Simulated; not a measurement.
# CrF (quartet): PBE, r2SCAN, PBE0, B3LYP, wB97M-V, B2PLYP over vertical spin and charge gaps, def2-TZVPP, part 2 of 3

Gaussian basis; def2-TZVPP, all electrons in the functionals, frozen cores in the correlation of double hybrids and RPA. The steps go on from the part before.

### Step 15. PBE0, charge 1, triplet

File in.yaml:

```yaml
crystal:
  periodic: [false, false, false]
  atoms:
    - {symbol: Cr, position_ang: [0.000000, 0.000000, 0.000000]}
    - {symbol: F, position_ang: [0.000000, 0.000000, 1.763200]}
basis:
  gaussian: {orbitals: def2-TZVPP}
total_charge: 1
magnetization: {spin_polarized: true, initial_magnetization: 2}
hamiltonian: {xc: {name: PBE0}}
output: {orbitals: {seedname: orbitals}}
```

The run is started by

```console
> dft run in.yaml --threads 2 --pin off --events-out ev --progress --plain --max-ram 24576MiB --backend cuda --devices 0, --max-vram 18GiB
```

What it wrote, cut to the lines that bear on the results:

```text
Functional definition: PBE0
  name "PBE0"
  cite "Adamo & Barone, J. Chem. Phys. 110, 6158 (1999) doi:10.1063/1.478522"
  cite "Perdew, Burke & Ernzerhof, Phys. Rev. Lett. 77, 3865 (1996) doi:10.1103/PhysRevLett.77.3865"
  parent pbe
[...]
667 factors; their error is unknown
[...]
mean field -31122.28961846 eV, -1143.7230480329 hartree, gradient 2.6e-6 eV, S^2 3.004269; 10 other end points of the search recorded, 0 dependent functions left out
reference -31122.28965555 eV, -1143.7230493958 hartree; 17, 15 occupied and 78, 80 virtual orbitals, 667 factors
Total energy: -31122.28965555 eV, -1143.7230493958 hartree
```

Wall time 24 s (1 × H100 (card shared with other runs) with 2 threads of AMD EPYC 7R13, shared host); peak host memory 0.78 GiB.

From the report: ⟨S²⟩ of the determinant 3.004 (pure triplet: 2.00). The determinant is far from a pure spin state, so its energy mixes those of several spin states (harmless only where they are near-degenerate, as at dissociation).

From charge 0, quartet: +806.5 kJ/mol.

Orbitals, density, ELF and potential are computed afterwards from the orbital file.

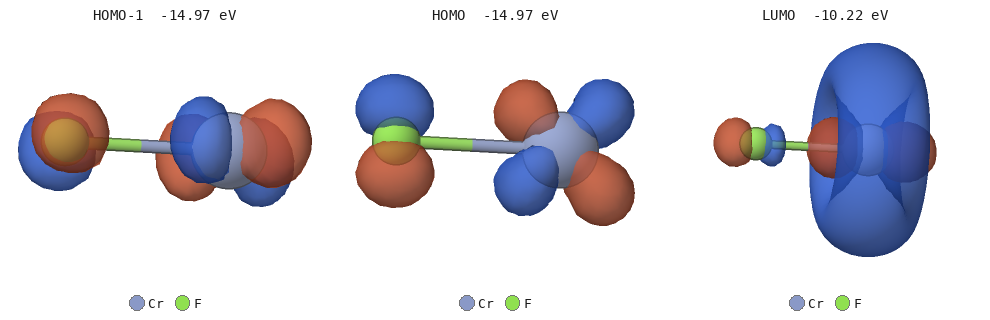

PBE0/def2-TZVPP orbitals (alpha spin) near the gap, drawn at the value that encloses 70 % of each; the two colours are the two signs.

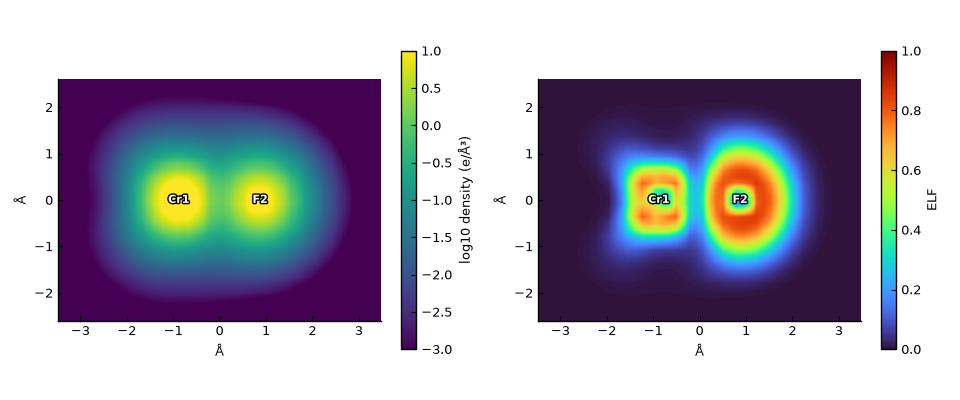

Density (left) and ELF (right) in a plane through or near 2 of the atoms.

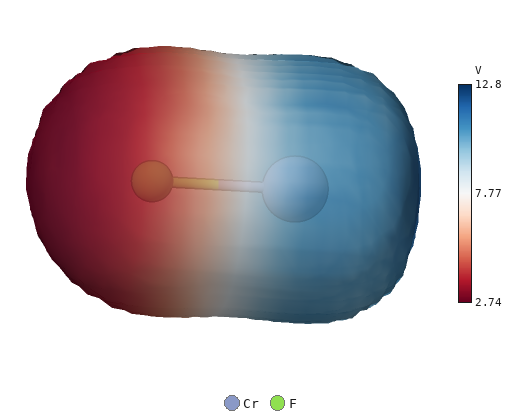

Electrostatic potential on the surface of density 0.002 e/bohr³; red is low, blue high. It runs from 2.74 V near F2 to 12.81 V near Cr1.

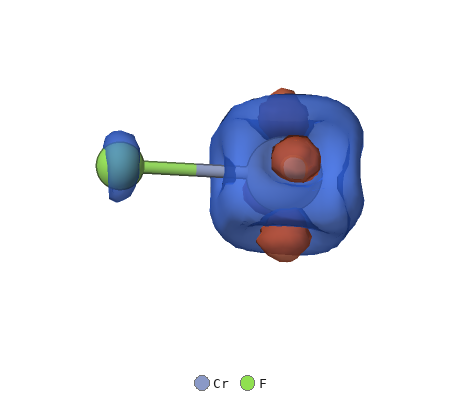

Spin density at ±0.2 e/Å³ (alpha excess blue, beta excess red).

### Step 16. PBE0, charge 1, quintet

in.yaml, as its differences from that of step 15:

```diff
@@ -8,3 +8,3 @@
 total_charge: 1
-magnetization: {spin_polarized: true, initial_magnetization: 2}
+magnetization: {spin_polarized: true, initial_magnetization: 4}
 hamiltonian: {xc: {name: PBE0}}
```

The command is unchanged.

What it wrote, cut to the lines that bear on the results:

```text
Functional definition: PBE0
  name "PBE0"
  cite "Adamo & Barone, J. Chem. Phys. 110, 6158 (1999) doi:10.1063/1.478522"
  cite "Perdew, Burke & Ernzerhof, Phys. Rev. Lett. 77, 3865 (1996) doi:10.1103/PhysRevLett.77.3865"
  parent pbe
[...]
667 factors; their error is unknown
[...]
mean field -31123.72663257 eV, -1143.7758573273 hartree, gradient 8.8e-6 eV, S^2 6.019807; 2 other end points of the search recorded, 0 dependent functions left out
reference -31123.72667020 eV, -1143.7758587102 hartree; 18, 14 occupied and 77, 81 virtual orbitals, 667 factors
Total energy: -31123.72667020 eV, -1143.7758587102 hartree
```

Run time: 7 s. Hardware: 1 × H100 (card shared with other runs) with 2 threads of AMD EPYC 7R13, shared host; peak host memory 0.76 GiB.

From the report: ⟨S²⟩ of the determinant 6.020 (pure quintet: 6.00).

From charge 0, quartet: +667.9 kJ/mol.

### Step 17. B3LYP, charge 0, quartet

File in.yaml:

```yaml
crystal:
  periodic: [false, false, false]
  atoms:
    - {symbol: Cr, position_ang: [0.000000, 0.000000, 0.000000]}
    - {symbol: F, position_ang: [0.000000, 0.000000, 1.763200]}
basis:
  gaussian: {orbitals: def2-TZVPP}
magnetization: {spin_polarized: true, initial_magnetization: 3}
hamiltonian: {xc: {name: B3LYP}}
```

Same command.

What it wrote, cut to the lines that bear on the results:

```text
Functional definition: B3LYP
  name "B3LYP"
  cite "Stephens, Devlin, Chabalowski & Frisch, J. Phys. Chem. 98, 11623 (1994) doi:10.1021/j100096a001"
  cite "Becke, Phys. Rev. A 38, 3098 (1988) doi:10.1103/PhysRevA.38.3098"
  cite "Lee, Yang & Parr, Phys. Rev. B 37, 785 (1988) doi:10.1103/PhysRevB.37.785"
  cite "Vosko, Wilk & Nusair, Can. J. Phys. 58, 1200 (1980) doi:10.1139/p80-159"
[...]
651 factors; their error is unknown
[...]
mean field -31139.77945902 eV, -1144.3657878184 hartree, gradient 1.8e-5 eV, S^2 4.754681; 2 other end points of the search recorded, 0 dependent functions left out
reference -31139.77964727 eV, -1144.3657947363 hartree; 18, 15 occupied and 77, 80 virtual orbitals, 651 factors
Total energy: -31139.77964727 eV, -1144.3657947363 hartree
```

Wall time 7.5 s (1 × H100 (card shared with other runs) with 2 threads of AMD EPYC 7R13, shared host); peak host memory 0.76 GiB.

From the report: ⟨S²⟩ of the determinant 4.755 (pure quartet: 3.75). The determinant is far from a pure spin state, so its energy mixes those of several spin states (harmless only where they are near-degenerate, as at dissociation).

### Step 18. B3LYP, charge 0, doublet

in.yaml, as its differences from that of step 17:

```diff
@@ -7,3 +7,3 @@
   gaussian: {orbitals: def2-TZVPP}
-magnetization: {spin_polarized: true, initial_magnetization: 3}
+magnetization: {spin_polarized: true, initial_magnetization: 1}
 hamiltonian: {xc: {name: B3LYP}}
```

Same command.

What it wrote, cut to the lines that bear on the results:

```text
Functional definition: B3LYP
  name "B3LYP"
  cite "Stephens, Devlin, Chabalowski & Frisch, J. Phys. Chem. 98, 11623 (1994) doi:10.1021/j100096a001"
  cite "Becke, Phys. Rev. A 38, 3098 (1988) doi:10.1103/PhysRevA.38.3098"
  cite "Lee, Yang & Parr, Phys. Rev. B 37, 785 (1988) doi:10.1103/PhysRevB.37.785"
  cite "Vosko, Wilk & Nusair, Can. J. Phys. 58, 1200 (1980) doi:10.1139/p80-159"
[...]
651 factors; their error is unknown
[...]
mean field -31138.82658895 eV, -1144.3307704892 hartree, gradient 1.2e-6 eV, S^2 2.752165; 15 other end points of the search recorded, 0 dependent functions left out
reference -31138.82678139 eV, -1144.3307775611 hartree; 17, 16 occupied and 78, 79 virtual orbitals, 651 factors
Total energy: -31138.82678139 eV, -1144.3307775611 hartree
```

Wall time 19 s (1 × H100 (card shared with other runs) with 2 threads of AMD EPYC 7R13, shared host); peak host memory 0.77 GiB.

From the report: ⟨S²⟩ of the determinant 2.752 (pure doublet: 0.75). The determinant is far from a pure spin state, so its energy mixes those of several spin states (harmless only where they are near-degenerate, as at dissociation).

From charge 0, quartet: +91.9 kJ/mol.

### Step 19. B3LYP, charge 0, sextet

in.yaml, as its differences from that of step 18:

```diff
@@ -7,3 +7,3 @@
   gaussian: {orbitals: def2-TZVPP}
-magnetization: {spin_polarized: true, initial_magnetization: 1}
+magnetization: {spin_polarized: true, initial_magnetization: 5}
 hamiltonian: {xc: {name: B3LYP}}
```

Launched as before.

What it wrote, cut to the lines that bear on the results:

```text
Functional definition: B3LYP
  name "B3LYP"
  cite "Stephens, Devlin, Chabalowski & Frisch, J. Phys. Chem. 98, 11623 (1994) doi:10.1021/j100096a001"
  cite "Becke, Phys. Rev. A 38, 3098 (1988) doi:10.1103/PhysRevA.38.3098"
  cite "Lee, Yang & Parr, Phys. Rev. B 37, 785 (1988) doi:10.1103/PhysRevB.37.785"
  cite "Vosko, Wilk & Nusair, Can. J. Phys. 58, 1200 (1980) doi:10.1139/p80-159"
[...]
651 factors; their error is unknown
[...]
mean field -31140.73341327 eV, -1144.4008449903 hartree, gradient 5.3e-5 eV, S^2 8.759280; 1 other end points of the search recorded, 0 dependent functions left out
reference -31140.73360597 eV, -1144.4008520719 hartree; 19, 14 occupied and 76, 81 virtual orbitals, 651 factors
Total energy: -31140.73360597 eV, -1144.4008520719 hartree
```

Run time: 9 s. Hardware: 1 × H100 (card shared with other runs) with 2 threads of AMD EPYC 7R13, shared host; peak host memory 0.76 GiB.

From the report: ⟨S²⟩ of the determinant 8.759 (pure sextet: 8.75).

From charge 0, quartet: -92.0 kJ/mol.

### Step 20. B3LYP, charge 1, triplet

in.yaml, as its differences from that of step 19:

```diff
@@ -7,3 +7,4 @@
   gaussian: {orbitals: def2-TZVPP}
-magnetization: {spin_polarized: true, initial_magnetization: 5}
+total_charge: 1
+magnetization: {spin_polarized: true, initial_magnetization: 2}
 hamiltonian: {xc: {name: B3LYP}}
```

Launched as before.

What it wrote, cut to the lines that bear on the results:

```text
Functional definition: B3LYP
  name "B3LYP"
  cite "Stephens, Devlin, Chabalowski & Frisch, J. Phys. Chem. 98, 11623 (1994) doi:10.1021/j100096a001"
  cite "Becke, Phys. Rev. A 38, 3098 (1988) doi:10.1103/PhysRevA.38.3098"
  cite "Lee, Yang & Parr, Phys. Rev. B 37, 785 (1988) doi:10.1103/PhysRevB.37.785"
  cite "Vosko, Wilk & Nusair, Can. J. Phys. 58, 1200 (1980) doi:10.1139/p80-159"
[...]
651 factors; their error is unknown
[...]
mean field -31131.25438023 eV, -1144.0524969514 hartree, gradient 1.1e-6 eV, S^2 3.003522; 9 other end points of the search recorded, 0 dependent functions left out
reference -31131.25458979 eV, -1144.0525046526 hartree; 17, 15 occupied and 78, 80 virtual orbitals, 651 factors
Total energy: -31131.25458979 eV, -1144.0525046526 hartree
```

It took 21 s on 1 × H100 (card shared with other runs) with 2 threads of AMD EPYC 7R13, shared host; peak host memory 0.78 GiB.

From the report: ⟨S²⟩ of the determinant 3.004 (pure triplet: 2.00). The determinant is far from a pure spin state, so its energy mixes those of several spin states (harmless only where they are near-degenerate, as at dissociation).

From charge 0, quartet: +822.5 kJ/mol.

### Step 21. B3LYP, charge 1, quintet

in.yaml, as its differences from that of step 20:

```diff
@@ -8,3 +8,3 @@
 total_charge: 1
-magnetization: {spin_polarized: true, initial_magnetization: 2}
+magnetization: {spin_polarized: true, initial_magnetization: 4}
 hamiltonian: {xc: {name: B3LYP}}
```

Launched as before.

What it wrote, cut to the lines that bear on the results:

```text
Functional definition: B3LYP
  name "B3LYP"
  cite "Stephens, Devlin, Chabalowski & Frisch, J. Phys. Chem. 98, 11623 (1994) doi:10.1021/j100096a001"
  cite "Becke, Phys. Rev. A 38, 3098 (1988) doi:10.1103/PhysRevA.38.3098"
  cite "Lee, Yang & Parr, Phys. Rev. B 37, 785 (1988) doi:10.1103/PhysRevB.37.785"
  cite "Vosko, Wilk & Nusair, Can. J. Phys. 58, 1200 (1980) doi:10.1139/p80-159"
[...]
651 factors; their error is unknown
[...]
mean field -31132.53509192 eV, -1144.0995622379 hartree, gradient 1.2e-5 eV, S^2 6.016153; 2 other end points of the search recorded, 0 dependent functions left out
reference -31132.53530428 eV, -1144.0995700419 hartree; 18, 14 occupied and 77, 81 virtual orbitals, 651 factors
Total energy: -31132.53530428 eV, -1144.0995700419 hartree
```

It took 11 s on 1 × H100 (card shared with other runs) with 2 threads of AMD EPYC 7R13, shared host; peak host memory 0.76 GiB.

From the report: ⟨S²⟩ of the determinant 6.016 (pure quintet: 6.00).

From charge 0, quartet: +699.0 kJ/mol.

### Step 22. wB97M-V, charge 0, quartet

File in.yaml:

```yaml
crystal:
  periodic: [false, false, false]
  atoms:
    - {symbol: Cr, position_ang: [0.000000, 0.000000, 0.000000]}
    - {symbol: F, position_ang: [0.000000, 0.000000, 1.763200]}
basis:
  gaussian: {orbitals: def2-TZVPP}
magnetization: {spin_polarized: true, initial_magnetization: 3}
hamiltonian: {xc: {name: wB97M-V}}
output: {orbitals: {seedname: orbitals}}
```

Same command.

What it wrote, cut to the lines that bear on the results:

```text
Functional definition: wB97M-V
  name "wB97M-V"
  cite "Mardirossian & Head-Gordon, J. Chem. Phys. 144, 214110 (2016) doi:10.1063/1.4952647"
  cite "Becke, J. Chem. Phys. 107, 8554 (1997) doi:10.1063/1.475007"
  cite "Vydrov & Van Voorhis, J. Chem. Phys. 133, 244103 (2010) doi:10.1063/1.3521275"
  # Of w^i u^j: cxij and so on, Table III.
[...]
  gx(w, u) = 1 - cx + cx01*u + cx10*w
[...]
      + integral(e_c_pw_mod_opposite_spin*gos(b97_w_opposite, b97_u_opposite)) + vv10(b, c)
616 factors; their error is unknown
100 factors; integrals over basis functions are off by at most 1.7e-4 eV
[...]
mean field -31136.68909248 eV, -1144.2522189427 hartree, gradient 1.1e-5 eV, S^2 4.755290; 3 other end points of the search recorded, 0 dependent functions left out
reference -31136.68913645 eV, -1144.2522205586 hartree; 18, 15 occupied and 77, 80 virtual orbitals, 616 factors
Total energy: -31136.68913645 eV, -1144.2522205586 hartree
```

Wall time 13 s (1 × H100 (card shared with other runs) with 2 threads of AMD EPYC 7R13, shared host); peak host memory 0.83 GiB.

From the report: ⟨S²⟩ of the determinant 4.755 (pure quartet: 3.75). The determinant is far from a pure spin state, so its energy mixes those of several spin states (harmless only where they are near-degenerate, as at dissociation).

### Step 23. wB97M-V, charge 0, doublet

in.yaml, as its differences from that of step 22:

```diff
@@ -7,3 +7,3 @@
   gaussian: {orbitals: def2-TZVPP}
-magnetization: {spin_polarized: true, initial_magnetization: 3}
+magnetization: {spin_polarized: true, initial_magnetization: 1}
 hamiltonian: {xc: {name: wB97M-V}}
```

The command is unchanged.

What it wrote, cut to the lines that bear on the results:

```text
Functional definition: wB97M-V
  name "wB97M-V"
  cite "Mardirossian & Head-Gordon, J. Chem. Phys. 144, 214110 (2016) doi:10.1063/1.4952647"
  cite "Becke, J. Chem. Phys. 107, 8554 (1997) doi:10.1063/1.475007"
  cite "Vydrov & Van Voorhis, J. Chem. Phys. 133, 244103 (2010) doi:10.1063/1.3521275"
  # Of w^i u^j: cxij and so on, Table III.
[...]
  gx(w, u) = 1 - cx + cx01*u + cx10*w
[...]
      + integral(e_c_pw_mod_opposite_spin*gos(b97_w_opposite, b97_u_opposite)) + vv10(b, c)
616 factors; their error is unknown
100 factors; integrals over basis functions are off by at most 1.7e-4 eV
[...]
mean field -31135.34850314 eV, -1144.2029531932 hartree, gradient 3.6e-6 eV, S^2 2.751747; 8 other end points of the search recorded, 0 dependent functions left out
reference -31135.34854821 eV, -1144.2029548495 hartree; 17, 16 occupied and 78, 79 virtual orbitals, 616 factors
Total energy: -31135.34854821 eV, -1144.2029548495 hartree
```

It took 29 s on 1 × H100 (card shared with other runs) with 2 threads of AMD EPYC 7R13, shared host; peak host memory 0.84 GiB.

From the report: ⟨S²⟩ of the determinant 2.752 (pure doublet: 0.75). The determinant is far from a pure spin state, so its energy mixes those of several spin states (harmless only where they are near-degenerate, as at dissociation).

From charge 0, quartet: +129.3 kJ/mol.

### Step 24. wB97M-V, charge 0, sextet

in.yaml, as its differences from that of step 23:

```diff
@@ -7,3 +7,3 @@
   gaussian: {orbitals: def2-TZVPP}
-magnetization: {spin_polarized: true, initial_magnetization: 1}
+magnetization: {spin_polarized: true, initial_magnetization: 5}
 hamiltonian: {xc: {name: wB97M-V}}
```

Launched as before.

What it wrote, cut to the lines that bear on the results:

```text
Functional definition: wB97M-V
  name "wB97M-V"
  cite "Mardirossian & Head-Gordon, J. Chem. Phys. 144, 214110 (2016) doi:10.1063/1.4952647"
  cite "Becke, J. Chem. Phys. 107, 8554 (1997) doi:10.1063/1.475007"
  cite "Vydrov & Van Voorhis, J. Chem. Phys. 133, 244103 (2010) doi:10.1063/1.3521275"
  # Of w^i u^j: cxij and so on, Table III.
[...]
  gx(w, u) = 1 - cx + cx01*u + cx10*w
[...]
      + integral(e_c_pw_mod_opposite_spin*gos(b97_w_opposite, b97_u_opposite)) + vv10(b, c)
616 factors; their error is unknown
100 factors; integrals over basis functions are off by at most 1.7e-4 eV
[...]
mean field -31137.50506264 eV, -1144.2822052929 hartree, gradient 4.4e-5 eV, S^2 8.758668; 1 other end points of the search recorded, 0 dependent functions left out
reference -31137.50510818 eV, -1144.2822069666 hartree; 19, 14 occupied and 76, 81 virtual orbitals, 616 factors
Total energy: -31137.50510818 eV, -1144.2822069666 hartree
```

Run time: 7.5 s. Hardware: 1 × H100 (card shared with other runs) with 2 threads of AMD EPYC 7R13, shared host; peak host memory 0.84 GiB.

From the report: ⟨S²⟩ of the determinant 8.759 (pure sextet: 8.75).

From charge 0, quartet: -78.7 kJ/mol.

### Step 25. wB97M-V, charge 1, triplet

in.yaml, as its differences from that of step 24:

```diff
@@ -7,3 +7,4 @@
   gaussian: {orbitals: def2-TZVPP}
-magnetization: {spin_polarized: true, initial_magnetization: 5}
+total_charge: 1
+magnetization: {spin_polarized: true, initial_magnetization: 2}
 hamiltonian: {xc: {name: wB97M-V}}
```

Same command.

What it wrote, cut to the lines that bear on the results:

```text
Functional definition: wB97M-V
  name "wB97M-V"
  cite "Mardirossian & Head-Gordon, J. Chem. Phys. 144, 214110 (2016) doi:10.1063/1.4952647"
  cite "Becke, J. Chem. Phys. 107, 8554 (1997) doi:10.1063/1.475007"
  cite "Vydrov & Van Voorhis, J. Chem. Phys. 133, 244103 (2010) doi:10.1063/1.3521275"
  # Of w^i u^j: cxij and so on, Table III.
[...]
  gx(w, u) = 1 - cx + cx01*u + cx10*w
[...]
      + integral(e_c_pw_mod_opposite_spin*gos(b97_w_opposite, b97_u_opposite)) + vv10(b, c)
616 factors; their error is unknown
100 factors; integrals over basis functions are off by at most 1.7e-4 eV
[...]
mean field -31128.04239015 eV, -1143.9344584930 hartree, gradient 6.8e-7 eV, S^2 3.003795; 10 other end points of the search recorded, 0 dependent functions left out
reference -31128.04245003 eV, -1143.9344606936 hartree; 17, 15 occupied and 78, 80 virtual orbitals, 616 factors
Total energy: -31128.04245003 eV, -1143.9344606936 hartree
```

Wall time 44 s (1 × H100 (card shared with other runs) with 2 threads of AMD EPYC 7R13, shared host); peak host memory 0.85 GiB.

From the report: ⟨S²⟩ of the determinant 3.004 (pure triplet: 2.00). The determinant is far from a pure spin state, so its energy mixes those of several spin states (harmless only where they are near-degenerate, as at dissociation).

From charge 0, quartet: +834.3 kJ/mol.

### Step 26. wB97M-V, charge 1, quintet

in.yaml, as its differences from that of step 25:

```diff
@@ -8,3 +8,3 @@
 total_charge: 1
-magnetization: {spin_polarized: true, initial_magnetization: 2}
+magnetization: {spin_polarized: true, initial_magnetization: 4}
 hamiltonian: {xc: {name: wB97M-V}}
```

The command is unchanged.

What it wrote, cut to the lines that bear on the results:

```text
Functional definition: wB97M-V
  name "wB97M-V"
  cite "Mardirossian & Head-Gordon, J. Chem. Phys. 144, 214110 (2016) doi:10.1063/1.4952647"
  cite "Becke, J. Chem. Phys. 107, 8554 (1997) doi:10.1063/1.475007"
  cite "Vydrov & Van Voorhis, J. Chem. Phys. 133, 244103 (2010) doi:10.1063/1.3521275"
  # Of w^i u^j: cxij and so on, Table III.
[...]
  gx(w, u) = 1 - cx + cx01*u + cx10*w
[...]
      + integral(e_c_pw_mod_opposite_spin*gos(b97_w_opposite, b97_u_opposite)) + vv10(b, c)
616 factors; their error is unknown
100 factors; integrals over basis functions are off by at most 1.7e-4 eV
[...]
mean field -31129.57240111 eV, -1143.9906853589 hartree, gradient 1.4e-5 eV, S^2 6.017250; 2 other end points of the search recorded, 0 dependent functions left out
reference -31129.57246033 eV, -1143.9906875352 hartree; 18, 14 occupied and 77, 81 virtual orbitals, 616 factors
Total energy: -31129.57246033 eV, -1143.9906875352 hartree
```

Wall time 11 s (1 × H100 (card shared with other runs) with 2 threads of AMD EPYC 7R13, shared host); peak host memory 0.84 GiB.

From the report: ⟨S²⟩ of the determinant 6.017 (pure quintet: 6.00).

From charge 0, quartet: +686.7 kJ/mol.

### Step 27. B2PLYP, charge 0, quartet

File in.yaml:

```yaml
crystal:
  periodic: [false, false, false]
  atoms:
    - {symbol: Cr, position_ang: [0.000000, 0.000000, 0.000000]}
    - {symbol: F, position_ang: [0.000000, 0.000000, 1.763200]}
basis:
  gaussian: {orbitals: def2-TZVPP}
magnetization: {spin_polarized: true, initial_magnetization: 3}
hamiltonian: {xc: {name: B2PLYP}}
correlation: {electrons: outside_noble_gas}
```

Launched as before.

What it wrote, cut to the lines that bear on the results:

```text
Functional definition: B2PLYP
  name "B2PLYP"
  cite "Grimme, J. Chem. Phys. 124, 034108 (2006) doi:10.1063/1.2148954"
  cite "Becke, Phys. Rev. A 38, 3098 (1988) doi:10.1103/PhysRevA.38.3098"
  cite "Lee, Yang & Parr, Phys. Rev. B 37, 785 (1988) doi:10.1103/PhysRevB.37.785"
[...]
662 factors; integrals over basis functions are off by at most 1.2e-3 eV
[...]
mean field -31127.25281998 eV, -1143.9054423246 hartree, gradient 6.3e-7 eV, S^2 4.754975; 8 other end points of the search recorded, 0 dependent functions left out
10 core orbitals not correlated: weight in the atoms' cores, before any rotation towards them, 0.996 or more for the frozen orbitals, at most 0.003 for the correlated occupied ones
reference -31127.25293825 eV, -1143.9054466709 hartree; 8, 5 occupied and 77, 80 virtual orbitals, 662 factors
second order -11.66664869 eV of doubles, -0.00000000 eV of singles
Total energy: -31130.40293340 eV, -1144.0212068574 hartree
```

It took 14 s on 1 × H100 (card shared with other runs) with 2 threads of AMD EPYC 7R13, shared host; peak host memory 0.76 GiB.

From the report: ⟨S²⟩ of the determinant 4.755 (pure quartet: 3.75). The determinant is far from a pure spin state, so its energy mixes those of several spin states (harmless only where they are near-degenerate, as at dissociation).

[end of part 2 of 3]
